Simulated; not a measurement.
# Optical absorption of PbO by LDA, r²SCAN and PBE

Litharge (PbO) in the tetragonal space group P4/nmm; a = 3.990 Å and c = 5.010 Å. The same cell was run with LDA, r²SCAN and PBE on 8 × 8 × 6 k-points, for independent particles. The plot shows ε₂ for a field along the optic axis.

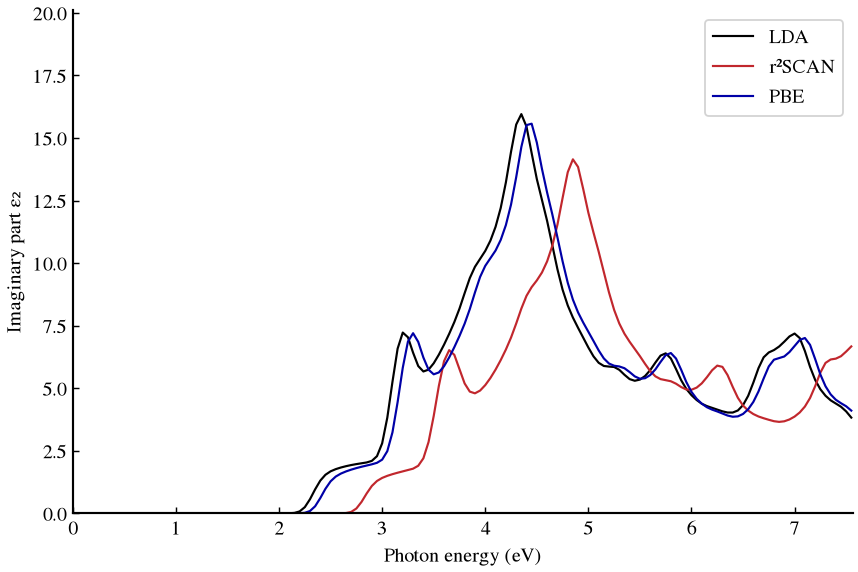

| functional | smallest vertical gap (eV) | ε∞, field along the optic axis | one peak of ε₂ (eV) |
| --- | --- | --- | --- |
| LDA | 2.04 | 6.94 | 4.3 |
| r²SCAN | 2.53 | 5.99 | 4.9 |
| PBE | 2.11 | 6.74 | 4.4 |

r²SCAN opens the widest vertical gap, 2.53 eV, 0.49 eV more than LDA, and has the lowest ε∞. Moved up by 0.50 eV, the curve of LDA stays within 12 % of the tallest peak from that of r²SCAN. Small bumps can be left over from the k-mesh. The attraction between electron and hole is left out; it would move strength to lower energies. Local fields are left out. With LDA the smallest gap of all, 1.12 eV on the mesh, is indirect; the weak absorption that sets in there needs phonons and is missing here. These functionals as a rule give too small a gap, while the missing spin–orbit coupling, sizeable for Pb, as a rule widens it.

Values given without a source come from calculations.

Wall times of the underlying runs (SCF and optical response, PbO, 4 atoms, k-mesh 6×6×5, dense mesh 8×8×6), all on 4 threads of Arm Neoverse V2, shared host:

| level | cutoff | wall time |
| --- | --- | --- |
| PBE | 420 eV | 23 s |
| LDA | 420 eV | 24 s |
| r2SCAN | 500 eV | 38 s |
